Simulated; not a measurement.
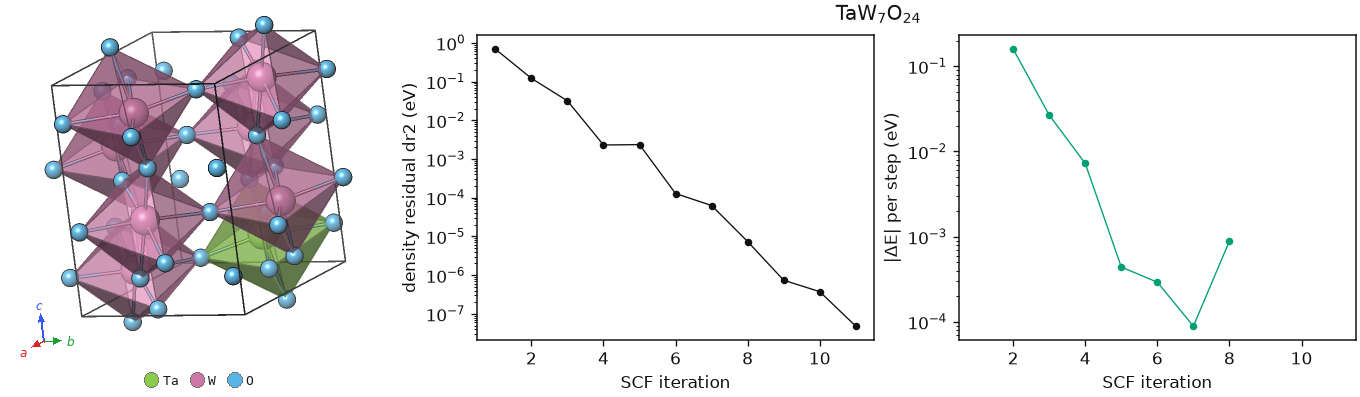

Beside the plot: the structure.

The plot shows the SCF iterations of a calculation: density residual dr2, step-to-step change of the Harris–Foulkes energy. Energy differences below 3 × 10⁻⁶ eV aren't drawn. The starting density is a sum of atomic densities corrected by a trained network.

TaW7O24 (defect cell, 32 atoms in the cell, total charge −1), run with an electronic-structure code.

```
crystal:
  lattice:
    - [-0.2016576337, 5.20732218, 7.6905453928]
    - [5.1041819354, 0.0, 7.6905453928]
    - [5.3058395691, 5.20732218, 0.0]
  atoms:
    - { symbol: Ta, position: [0.11962616, 0.59713277, 0.14870254] }
    - { symbol: W, position: [0.61962616, 0.09713277, 0.64870254] }
    - { symbol: W, position: [0.64870254, 0.13453853, 0.11962616] }
    - { symbol: W, position: [0.14870254, 0.63453853, 0.61962616] }
    - { symbol: W, position: [0.38037384, 0.90286723, 0.35129746] }
    - { symbol: W, position: [0.88037384, 0.40286723, 0.85129746] }
    - { symbol: W, position: [0.85129746, 0.36546147, 0.38037384] }
    - { symbol: W, position: [0.35129746, 0.86546147, 0.88037384] }
    - { symbol: O, position: [0.895682495, 0.320330875, 0.138955205] }
    - { symbol: O, position: [0.395682495, 0.820330875, 0.638955205] }
    - { symbol: O, position: [0.21864152, 0.78742343, 0.46425694] }
    - { symbol: O, position: [0.71864152, 0.28742343, 0.96425694] }
    - { symbol: O, position: [0.604317505, 0.179669125, 0.361044795] }
    - { symbol: O, position: [0.104317505, 0.679669125, 0.861044795] }
    - { symbol: O, position: [0.393903, 0.38986884, 0.64338033] }
    - { symbol: O, position: [0.893903, 0.88986884, 0.14338033] }
    - { symbol: O, position: [0.53574306, 0.97032189, 0.28135848] }
    - { symbol: O, position: [0.03574306, 0.47032189, 0.78135848] }
    - { symbol: O, position: [0.106097, 0.11013116, 0.85661967] }
    - { symbol: O, position: [0.606097, 0.61013116, 0.35661967] }
    - { symbol: O, position: [0.361044795, 0.354968575, 0.104317505] }
    - { symbol: O, position: [0.861044795, 0.854968575, 0.604317505] }
    - { symbol: O, position: [0.14338033, 0.57284783, 0.393903] }
    - { symbol: O, position: [0.64338033, 0.07284783, 0.893903] }
    - { symbol: O, position: [0.35661967, 0.92715217, 0.106097] }
    - { symbol: O, position: [0.85661967, 0.42715217, 0.606097] }
    - { symbol: O, position: [0.138955205, 0.145031425, 0.395682495] }
    - { symbol: O, position: [0.638955205, 0.645031425, 0.895682495] }
    - { symbol: O, position: [0.28135848, 0.71257657, 0.03574306] }
    - { symbol: O, position: [0.78135848, 0.21257657, 0.53574306] }
    - { symbol: O, position: [0.96425694, 0.52967811, 0.21864152] }
    - { symbol: O, position: [0.46425694, 0.02967811, 0.71864152] }
total_charge: -1
kpoints:
  mp_grid: { grid: [1, 1, 1] }
scf:
  occupations: { method: fermi_dirac, width: 0.01 }
  max_iter: 50
hamiltonian:
  xc: pbe
  pseudopotentials: { kind: paw }
output:
  forces: true
  stress: true
  populations: true
  efg:
    quadrupole_moments_barn: { Ta: 3.17, O: -0.02558 }
    contact_densities: true
```

Run as:
```bash
dft run input.yaml --threads 1 --pin off --max-ram 3072MiB --backend cpu --events-out ev --progress --plain --runs-dir out
```

### Did the calculation converge?

Converged, in 11 iterations. The residual falls almost steadily, with no more than small rises or pauses.

### Is anything amiss with this input?

The input holds a fault (one k-point for a small cell). The SCF closed all the same, which doesn't make the results meaningful for the real system.

Cost: the run behind this (32 atoms in its input) took 31 s of wall time on one thread of Arm Neoverse N1, with a peak memory of 0.67 GiB. The host was shared, and the program was a development build.
